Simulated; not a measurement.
# AlAs (F-43m): zone-centre modes under pressure, part 2 of 3

Aim: how do the optical modes of AlAs (F-43m) move with volume?

DFT LDA, scalar-relativistic, plane waves, PAW; PAW set soft_1.

So far. Step 3 (Tight relaxation): The forces vanish by symmetry and the pressure is 0.004 GPa, within the tolerances set. The cell now holds 22.29 Å³/atom.

**4. Zone-centre response at rest**

The modes at rest are the reference of the series, and the response to a field gives the dielectric tensor and the Born charges.

input.yaml

```yaml
crystal:
  lattice:
    - [0.0, 2.814436714, 2.814436714]
    - [2.814436714, 0.0, 2.814436714]
    - [2.814436714, 2.814436714, 0.0]
  atoms:
    - { symbol: Al, position: [0.0, 0.0, 0.0] }
    - { symbol: As, position: [0.75, 0.75, 0.75] }
kpoints:
  mp_grid: { grid: [12, 12, 12] }
hamiltonian:
  xc: lda
  pseudopotentials: { kind: paw, paw: { folder: soft_1 }, xc_functional: pbe }
scf:
  occupations: { method: fixed }
output:
  eigenvalues: true
phonons:
  method: dfpt
  dielectric: true
  rigid_motions: translations
  raman: true
```

On the command line:

```sh
$ dft run input.yaml --threads 4 --pin off --max-ram 10240MiB --backend cpu --events-out ev --progress --plain --runs-dir out
```

Numbers of over 12 decimals in the logs are rounded to 6 here.

The log of the run:

```text
[...]
Crystal: 2 atoms, lattice volume = 44.587 Å³
Basis set: ecut = 420 eV, 893 PW (Γ), exchange–correlation on 54×54×54 points (8 copies of the dense FFT grid, shifted against one another)
Bands: 13, of which v1, the nominal top of the filled ones, is band 9 counted from 1 (8 counted from 0)
Symmetry: 24 space group operations
k-points: 280 of 1728 (irreducible under 4 space group operations, time reversal used)
[...]
SCF iter   1: F=—  HF=-5287.760356 eV  |F-HF|=—  |Δ(HF+E_count)|=         —  Δρ=3.80e-2  dr2=7.68e-1  ethr=3.10e-3  ⟨swp⟩=4.6  Hψ=18741  notcnv=0  defer=493
[...]
SCF iter   8: F=-5287.495888 eV  HF=-5287.495888 eV  |F-HF|=1.82e-12  |Δ(HF+E_count)|=  4.00e-11  Δρ=1.14e-7  dr2=4.45e-12  ethr=1.00e-12  ⟨swp⟩=7.3  Hψ=21167  notcnv=0
SCF 1 converged in 8 iterations: F = -5287.495888 eV  dr2 = 4.45e-12
[...]
NSCF: frozen V_eff on 1 k-points
DFPT response loops at Γ: preconditioner auto → none (the input reference at scf.mixing.eps_inf says where Resta's filter doesn't serve); β = 0.50; Broyden in place of MSR1
── the response to a field inside a basis, on 12×12×12 k-points: an SCF that follows is theirs, and a resumed run solves both again ──
Bands: 10, of which v1, the nominal top of the filled ones, is band 9 counted from 1 (8 counted from 0)
k-points: 182
[...]
Eigensolver: Dense (182 Hₖ)
SCF iter   1: F=—  HF=-5287.494722 eV  |F-HF|=—  |Δ(HF+E_count)|=         —  Δρ=6.95e-5  dr2=8.06e-7  ethr=1.00e-1
[...]
SCF iter   5: F=-5287.494722 eV  HF=-5287.494722 eV  |F-HF|=5.46e-12  |Δ(HF+E_count)|=  6.73e-11  Δρ=2.45e-7  dr2=1.22e-11  ethr=2.00e-12
SCF 1 converged in 5 iterations: F = -5287.494722 eV  dr2 = 1.22e-11
[...]
WARN: field response: ε∞ stands inside a basis, on 12×12×12 points; the force constants stand on the 12×12×12 k-mesh, whose period is 13.70 times the interband length at k = (0.0000, 0.0000, 0.0000), direct gap 1.984 eV, under 14: take them and everything formed from them as unconverged, and compare with a denser kpoints.mp_grid
SCF converged after 8 iterations
Free energy (F): -5287.495888 eV
[...]
Internal energy: -5287.495888 eV  (E = F + TS)
E sigma→0 (E₀):  -5287.495888 eV
Fermi energy:    6.043987 eV
[...]
--- Band table (eV; the first three rows and the last of 280) ---
  k-point 0: bands = [... 5 lower, -5.9591, 6.0440, 6.0440, 6.0440, 8.0283, 10.3417, 10.3417, 10.3417]
  k-point 1: bands = [... 5 lower, -5.8896, 5.2413, 5.9668, 5.9668, 8.5724, 10.4488, 10.4804, 10.4804]
  k-point 2: bands = [... 5 lower, -5.6872, 3.9069, 5.7786, 5.7786, 8.8268, 10.7800, 10.7800, 11.2211]
  k-point 279: bands = [... 5 lower, -3.9289, 0.9115, 2.7916, 3.1605, 10.3060, 11.7052, 11.7311, 12.0527]
--- Phonons (Γ-DFPT): 2 representative perturbations + reference, on 280 of 1728 k-points (Σ response iterations 6) ---
  k mesh reduced under 4 symmetry operations, with k and −k counted as one. Each operation leaves every solved perturbation unchanged. A smaller set is not considered because the run solves the response to a homogeneous field
  ASR residual: 5.027e-5 → 0.000e0 eV/Å²; symmetrization residual: 7.440e-7 eV/Å²
  ASR residual per site (eV/Å²): 3.86e-5 5.03e-5
  Γ frequencies (cm⁻¹): 0.00 0.00 0.00 358.35 358.35 358.35
  ε∞ (high-frequency dielectric tensor):
        9.438036     0.000000     0.000000
        0.000000     9.438036     0.000000
        0.000000     0.000000     9.438036
  ε⁰ (static dielectric tensor: ions relaxed, cell fixed):
       11.437090     0.000000     0.000000
        0.000000    11.437090    -0.000000
        0.000000    -0.000000    11.437090
  ε⁰ − ε∞ (ionic part):
        1.999053     0.000000     0.000000
        0.000000     1.999053    -0.000000
        0.000000    -0.000000     1.999053
  softest optical mode at Γ: 358.35 cm⁻¹; the repairs (sum rule, projections) moved no ω² at Γ by more than (0.66 cm⁻¹)²
  Born effective charges Z* (e; rows j = field, columns β = displacement):
    site 0:
         2.14813    0.00000   -0.00000
         0.00000    2.14813    0.00000
         0.00000    0.00000    2.14813
    site 1:
        -2.14813   -0.00000    0.00000
        -0.00000   -2.14813   -0.00000
        -0.00000   -0.00000   -2.14813
  Z* charge neutrality: 7.060e-5 e pre-enforcement
  solved inside a basis spanned on kpoints, on 12×12×12 k-points transformed towards the longest dipole: ε∞ is read to err by 2.7e-2, Z* by 1.6e-2 e (field_mesh: kpoints solves on kpoints); Z* is corrected for what the basis lacks
  Raman tensors (in the event stream and the table raman_tensors.tsv): an entry may err by 1.2e-2 Å², one of the second-order susceptibility by 1.1e-1 pm/V (basis, points and sum rule); their sum over the sites missed zero by 3.141e-5 Å² ahead of its enforcement
  optical modes at Γ without the LO–TO term, one row a degenerate level:
      ω (cm⁻¹)  modes    IR ((D/Å)²/amu)  static Raman (Å⁴/amu)  depolarisation
        358.35      3            16.0997               209.5750           0.750
  optical modes at Γ + LO–TO along q̂ = [1.0000, 0.0000, 0.0000]:
      ω (cm⁻¹)  modes    IR ((D/Å)²/amu)  static Raman (Å⁴/amu)  depolarisation
        358.35      2            10.7331               139.7167           0.750
        394.48      1             5.3666               174.7991           0.750
  optical modes at Γ + LO–TO along q̂ = [0.0000, 1.0000, 0.0000]:
      ω (cm⁻¹)  modes    IR ((D/Å)²/amu)  static Raman (Å⁴/amu)  depolarisation
        358.35      2            10.7331               139.7167           0.750
        394.48      1             5.3666               174.7991           0.750
  optical modes at Γ + LO–TO along q̂ = [0.0000, 0.0000, 1.0000]:
      ω (cm⁻¹)  modes    IR ((D/Å)²/amu)  static Raman (Å⁴/amu)  depolarisation
        358.35      2            10.7331               139.7167           0.750
        394.48      1             5.3666               174.7991           0.750
```

Run time: 96 s. Hardware: 4 threads of AMD EPYC 7B13 (Zen 3), shared host; peak memory 1.3 GiB; 6 min of CPU time.

The column dr2 measures how far the density is from self-consistency, as an energy; F and HF (Harris–Foulkes) agree once it is small.

Numbers from this step:

| Property | Result |
| --- | --- |
| sum-rule residual before enforcement | 5.03e-5 eV/Å² |
| miss of the charge sum rule | 7.06e-5 e |
| estimated error of the dielectric tensor | 0.02676 |
| estimated error of the Born charges | 0.01562 e |
| point group | -43m |
| highest optical mode at the zone centre (no LO-TO term) | 358.4 cm⁻¹ |
| lowest optical zone-centre mode | 358.4 cm⁻¹ |
| mean high-frequency dielectric constant | 9.438 |
| largest Born charge (third of the trace) | 2.148 e |
| mean static dielectric constant | 11.44 |
| top of the zone-centre spectrum with the field | 394.5 cm⁻¹ |

Without the LO-TO term. Patterns of degenerate modes are one choice out of their space. The modes at Γ (shares of kinetic energy by element, %):

```tsv
mode	frequency (cm⁻¹)	symmetry	Al %	As %
1	0.0	acoustic	26	74
2	0.0	acoustic	26	74
3	0.0	acoustic	26	74
4	358.4	T2	74	26
5	358.4	T2	74	26
6	358.4	T2	74	26
```

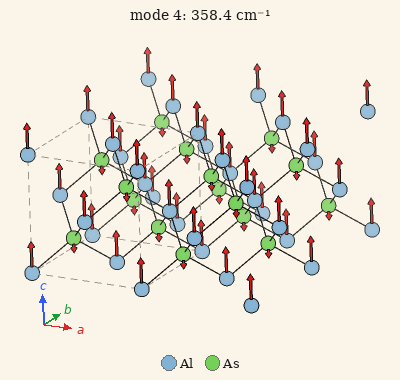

Displacement patterns of mode 4 at Γ; arrows are exaggerated. Bonds to atoms that aren't drawn are left out. 2×2×1 conventional cells are drawn. Some periodic images of atoms are drawn too.

Optical modes at the zone centre, without and with the macroscopic field of the longitudinal modes; each column is sorted by frequency, so a row need not hold one and the same mode. Modes with and without the field, by row:

```tsv
rank among optical modes	no field (cm⁻¹)	q along (1, 0, 0) (cm⁻¹)
1	358.4	358.4
2	358.4	358.4
3	358.4	394.5
```

Born charge (rows field, columns displacement) (e), principal values of the symmetric part by kind of site:

```tsv
atom	atoms with these values	low	middle	high	mean
Al1	1	2.15	2.15	2.15	2.15
As2	1	-2.15	-2.15	-2.15	-2.15
```

In full for Al1:

```
2.15 0.00 0.00
0.00 2.15 0.00
0.00 0.00 2.15
```

High-frequency dielectric tensor:

```
9.44 0.00 0.00
0.00 9.44 0.00
0.00 0.00 9.44
```

Static dielectric tensor (ions relaxed, fixed cell):

```
11.44  0.00  0.00
 0.00 11.44  0.00
 0.00  0.00 11.44
```

Transverse modes. Infrared lines, with heights relative to the strongest:

```tsv
position (cm⁻¹)	label	relative intensity
358	T2	100
```

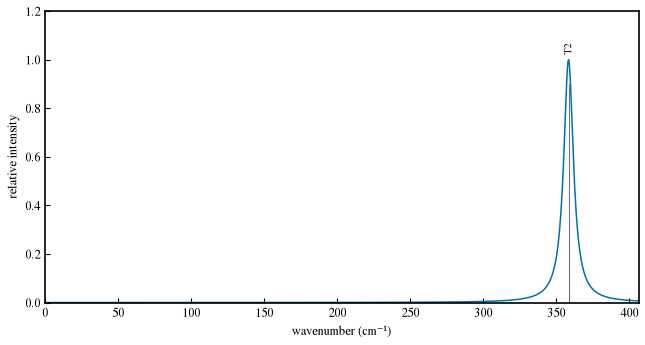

The infrared spectrum, broadened with Lorentzians of width 8 cm⁻¹; bars mark the lines.

Activity x (w_L - w)^4 (n + 1)/w, 532 nm, 300 K; the tensors are static ones, while 532 nm light lies above the computed direct gap, where resonance would change the heights; modes without the macroscopic field alone. Lines of the Raman spectrum (strongest = 100):

```tsv
position (cm⁻¹)	label	relative intensity
358	T2	100
```

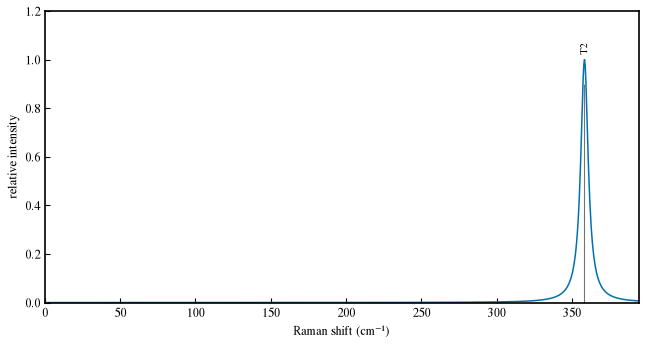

The Raman spectrum, broadened with Lorentzians of width 6 cm⁻¹; bars mark the lines.

Before it was imposed, the acoustic sum rule was missed by 5.0e-5 eV/Å² and the charge sum rule by 7.1e-5 e. Small misses are needed for a sound result but don't prove that mesh and cutoff are converged. The lowest optical mode is real, 358 cm⁻¹.

The log warns of the k mesh: “the force constants stand on the 12×12×12 k-mesh, whose period is 13.70 times the interband length at k = (0.0000, 0.0000, 0.0000), direct gap 1.984 eV, under 14: take them and everything formed from them as unconverged”. So the frequencies of this run count as unconverged too.

**5. Ground state of a member: 1.06 times the volume at rest**

The cell is set to 1.06 times the volume at rest; symmetry leaves nothing else free, so this is a single point.

input.yaml, the sections that differ from step 4:

```yaml
crystal:
  lattice:
    - [0.0, 2.8696357615, 2.8696357615]
    - [2.8696357615, 0.0, 2.8696357615]
    - [2.8696357615, 2.8696357615, 0.0]
  atoms:
    - { symbol: Al, position: [0.0, 0.0, 0.0] }
    - { symbol: As, position: [0.75, 0.75, 0.75] }
scf:
  occupations: { method: gaussian, width: 0.02 }
output:
  forces: true
  stress: true
  eigenvalues: true
# kpoints, hamiltonian: as in step 4
# phonons: removed
```

The log of the run:

```text
[...]
Crystal: 2 atoms, lattice volume = 47.262 Å³
Basis set: ecut = 420 eV, 941 PW (Γ)
Bands: 13, of which v1, the nominal top of the filled ones, is band 9 counted from 1 (8 counted from 0)
Symmetry: 24 space group operations
[...]
k-points: 72 of 1728 (time reversal used)
[...]
SCF iter   1: F=—  HF=-5287.699785 eV  |F-HF|=—  |Δ(HF+E_count)|=         —  Δρ=3.53e-2  dr2=7.25e-1  ethr=3.10e-3  ⟨swp⟩=6.0  Hψ=5793  notcnv=0
[...]
SCF iter   7: F=-5287.461830 eV  HF=-5287.461830 eV  |F-HF|=6.91e-10  |Δ(HF+E_count)|=   2.62e-8  Δρ=1.10e-6  dr2=4.23e-10  ethr=3.60e-10  ⟨swp⟩=4.9  Hψ=4225  notcnv=0
SCF 1 converged in 7 iterations: F = -5287.461830 eV  dr2 = 4.23e-10
[...]
SCF converged after 7 iterations
Free energy (F): -5287.461830 eV
[...]
Internal energy: -5287.461830 eV  (E = F + TS)
E sigma→0 (E₀):  -5287.461830 eV
Fermi energy:    6.140006 eV
[...]
--- Stress (GPa, compression-positive) ---
       -3.877692      -0.000000      -0.000000
        0.000000      -3.877692       0.000000
       -0.000000       0.000000      -3.877692
  P = ⅓ Tr σ = -3.8777 GPa (-38.777 kbar)
--- Band table (eV; the first three rows and the last of 72) ---
  k-point 0: bands = [... 5 lower, -6.2536, 5.4315, 5.4315, 5.4315, 6.9626, 9.6279, 9.6279, 9.6279]
  k-point 1: bands = [... 5 lower, -6.1892, 4.6074, 5.3588, 5.3588, 7.5584, 9.7085, 9.7587, 9.7587]
  k-point 2: bands = [... 5 lower, -6.0021, 3.3225, 5.1807, 5.1807, 7.9067, 10.0458, 10.0458, 10.3536]
  k-point 71: bands = [... 5 lower, -4.4164, 0.4517, 2.3966, 2.7382, 9.6668, 10.7843, 10.9013, 11.3683]
```

It took 1.2 s on 4 threads; peak memory 0.42 GiB.

Numbers from this step:

* pressure: -3.878 GPa
* gap on the k-mesh: 1.417 eV
* volume per atom: 23.63 Å³

The forces vanish by symmetry, at a pressure of -3.88 GPa.

**6. Modes of this member: 1.06 times the volume at rest**

The zone-centre modes follow for 1.06 times the volume at rest, with the response to a field.

Edit input.yaml of step 5 so:

```diff
@@ -14,6 +14,8 @@
 scf:
-  occupations: { method: gaussian, width: 0.02 }
+  occupations: { method: fixed }
 output:
-  forces: true
-  stress: true
   eigenvalues: true
+phonons:
+  method: dfpt
+  dielectric: true
+  rigid_motions: translations
```

The log of the run:

```text
[...]
Crystal: 2 atoms, lattice volume = 47.262 Å³
Basis set: ecut = 420 eV, 941 PW (Γ), exchange–correlation on 60×60×60 points (8 copies of the dense FFT grid, shifted against one another)
Bands: 13, of which v1, the nominal top of the filled ones, is band 9 counted from 1 (8 counted from 0)
Symmetry: 24 space group operations
k-points: 280 of 1728 (irreducible under 4 space group operations, time reversal used)
[...]
SCF iter   1: F=—  HF=-5287.700199 eV  |F-HF|=—  |Δ(HF+E_count)|=         —  Δρ=3.54e-2  dr2=7.25e-1  ethr=3.10e-3  ⟨swp⟩=4.7  Hψ=18762  notcnv=0  defer=499
[...]
SCF iter   8: F=-5287.461831 eV  HF=-5287.461831 eV  |F-HF|=0.00e0  |Δ(HF+E_count)|=  2.27e-10  Δρ=6.85e-8  dr2=8.99e-13  ethr=1.00e-12  ⟨swp⟩=7.4  Hψ=21318  notcnv=0
SCF 1 converged in 8 iterations: F = -5287.461831 eV  dr2 = 8.99e-13
[...]
Bands: 10, of which v1, the nominal top of the filled ones, is band 9 counted from 1 (8 counted from 0)
k-points: 182 of 1728 (irreducible under 6 space group operations, time reversal used)
[...]
Eigensolver: Dense (182 Hₖ)
SCF iter   1: F=—  HF=-5287.460673 eV  |F-HF|=—  |Δ(HF+E_count)|=         —  Δρ=7.18e-5  dr2=9.35e-7  ethr=1.00e-1
[...]
SCF iter   3: F=-5287.460673 eV  HF=-5287.460673 eV  |F-HF|=4.14e-8  |Δ(HF+E_count)|=   3.52e-8  Δρ=8.68e-6  dr2=3.10e-8  ethr=1.81e-9
SCF 1 converged in 3 iterations: F = -5287.460673 eV  dr2 = 3.10e-8
[...]
SCF converged after 8 iterations
Free energy (F): -5287.461831 eV
[...]
Internal energy: -5287.461831 eV  (E = F + TS)
E sigma→0 (E₀):  -5287.461831 eV
Fermi energy:    5.431508 eV
[...]
--- Band table (eV; the first three rows and the last of 280) ---
  k-point 0: bands = [... 5 lower, -6.2536, 5.4315, 5.4315, 5.4315, 6.9626, 9.6279, 9.6279, 9.6279]
  k-point 1: bands = [... 5 lower, -6.1892, 4.6074, 5.3588, 5.3588, 7.5584, 9.7085, 9.7587, 9.7587]
  k-point 2: bands = [... 5 lower, -6.0021, 3.3225, 5.1808, 5.1808, 7.9067, 10.0458, 10.0458, 10.3536]
  k-point 279: bands = [... 5 lower, -4.4164, 0.4517, 2.3966, 2.7382, 9.6668, 10.7843, 10.9013, 11.3683]
[...]
ASR residual: 2.132e-5 → 0.000e0 eV/Å²; symmetrization residual: 6.752e-7 eV/Å²
  ASR residual per site (eV/Å²): 1.27e-5 2.13e-5
  Γ frequencies (cm⁻¹): 0.00 0.00 0.00 334.75 334.75 334.75
  ε∞ (high-frequency dielectric tensor):
        9.847842     0.000000    -0.000000
        0.000000     9.847842     0.000000
       -0.000000     0.000000     9.847842
  ε⁰ (static dielectric tensor: ions relaxed, cell fixed):
       12.099072     0.000000    -0.000000
        0.000000    12.099072     0.000000
       -0.000000     0.000000    12.099072
  ε⁰ − ε∞ (ionic part):
        2.251231     0.000000     0.000000
        0.000000     2.251231     0.000000
        0.000000     0.000000     2.251231
[...]
Born effective charges Z* (e; rows j = field, columns β = displacement):
    site 0:
         2.19237   -0.00000    0.00000
         0.00000    2.19237    0.00000
        -0.00000   -0.00000    2.19237
    site 1:
        -2.19237    0.00000   -0.00000
        -0.00000   -2.19237   -0.00000
         0.00000    0.00000   -2.19237
  Z* charge neutrality: 9.317e-5 e pre-enforcement
  solved inside a basis spanned on kpoints, on 12×12×12 k-points, its susceptibility summed on 16×16×16: ε∞ is read to err by 3.0e-2, Z* by 1.6e-2 e (field_mesh: kpoints solves on kpoints); Z* is corrected for what the basis lacks
  optical modes at Γ without the LO–TO term, one row a degenerate level:
      ω (cm⁻¹)  modes    IR ((D/Å)²/amu)
        334.75      3            16.7698
  optical modes at Γ + LO–TO along q̂ = [1.0000, 0.0000, 0.0000]:
      ω (cm⁻¹)  modes    IR ((D/Å)²/amu)
        334.75      2            11.1798
        371.04      1             5.5899
  optical modes at Γ + LO–TO along q̂ = [0.0000, 1.0000, 0.0000]:
      ω (cm⁻¹)  modes    IR ((D/Å)²/amu)
        334.75      2            11.1798
        371.04      1             5.5899
  optical modes at Γ + LO–TO along q̂ = [0.0000, 0.0000, 1.0000]:
      ω (cm⁻¹)  modes    IR ((D/Å)²/amu)
        334.75      2            11.1798
        371.04      1             5.5899
```

Run time: 29 s. Hardware: 4 threads; peak memory 0.93 GiB.

This step gave:

```yaml
sum_rule_residual_before_enforcement: 2.13e-5 eV/Å²
miss_of_the_charge_sum_rule: 9.32e-5 e
estimated_error_of_the_dielectric_tensor: 0.03023
estimated_error_of_the_born_charges: 0.01565 e
highest_optical_mode_at_the_zone_centre_no_lo_to_term: 334.8 cm⁻¹
lowest_optical_zone_centre_mode: 334.8 cm⁻¹
mean_high_frequency_dielectric_constant: 9.848
largest_born_charge_third_of_the_trace: 2.192 e
mean_static_dielectric_constant: 12.10
top_of_the_zone_centre_spectrum_with_the_field: 371.0 cm⁻¹
```

Without the LO-TO term. Patterns of degenerate modes are one choice out of their space. Modes at Γ, with each element's share of the kinetic energy:

```tsv
mode	frequency (cm⁻¹)	symmetry	Al %	As %
1	0.0	acoustic	26	74
2	0.0	acoustic	26	74
3	0.0	acoustic	26	74
4	334.8	T2	74	26
5	334.8	T2	74	26
6	334.8	T2	74	26
```

Transverse modes. Infrared lines, with heights relative to the strongest:

```tsv
position (cm⁻¹)	label	relative intensity
335	T2	100
```

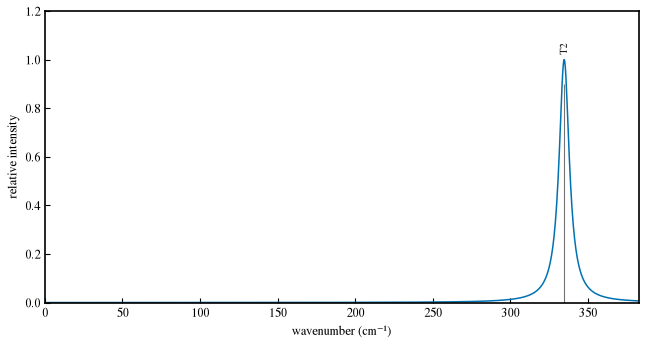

The infrared spectrum, broadened with Lorentzians of width 8 cm⁻¹; bars mark the lines.

The optical mode without the LO-TO term lies at 334.8 cm⁻¹.

The log warns of the k mesh: “the force constants stand on the 12×12×12 k-mesh, whose period is 12.52 times the interband length at k = (0.0000, 0.0000, 0.0000), direct gap 1.531 eV, under 14: take them and everything formed from them as unconverged”. So the frequencies of this run count as unconverged too.

(Part 2 of 3 ends here.)

[Logs are printed without paths, hosts, clocks, repeated set-up lines and the standing remarks that a program may print on its own settings, such as how far it seeks lower states.]

[Hosts, paths, dates, database ids (printed as entryN), source tags and the programs' standing remarks are cut or masked in the printed files.]
